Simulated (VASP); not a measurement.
# Where the states of PbO lie

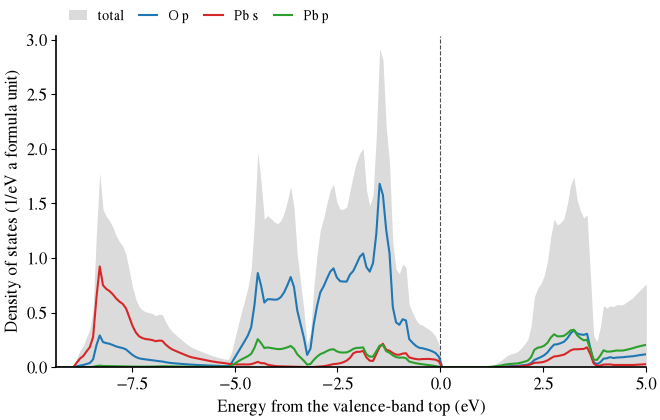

Litharge (PbO) in the tetragonal space group P4/nmm, with a = 3.948 Å and c = 4.872 Å. Computed with LDA in VASP (8 × 8 × 7 k-points). The cell was relaxed with LDA. Zero is the top of the valence band.

A gap of 1.01 eV parts the filled from the empty states on this mesh. The filled states reach without a break from zero down to about −8.8 eV and hold 8 electrons a formula unit; taken together they are mainly O p (about 40 %). The run's other 12 electrons a formula unit lie deeper. Gaps from LDA tend to be too small. Just above the gap the states are so sparse that the curve seems empty up to about 1.3 eV. Shares are parts of the total, and like the curves by orbital they count only what lies inside spheres round the atoms. Spin–orbit coupling is left out; with Pb in the crystal it would split and shift some of these bands, gaps included. PbO is reported in other crystal structures too.

Cost of the run (VASP, SCF and DOS, LDA, PbO, 4 atoms, k-mesh 8×8×7, cutoff 520 eV): 17 s of wall time on 4 MPI ranks of Intel Xeon 6975P-C (Granite Rapids), shared host.
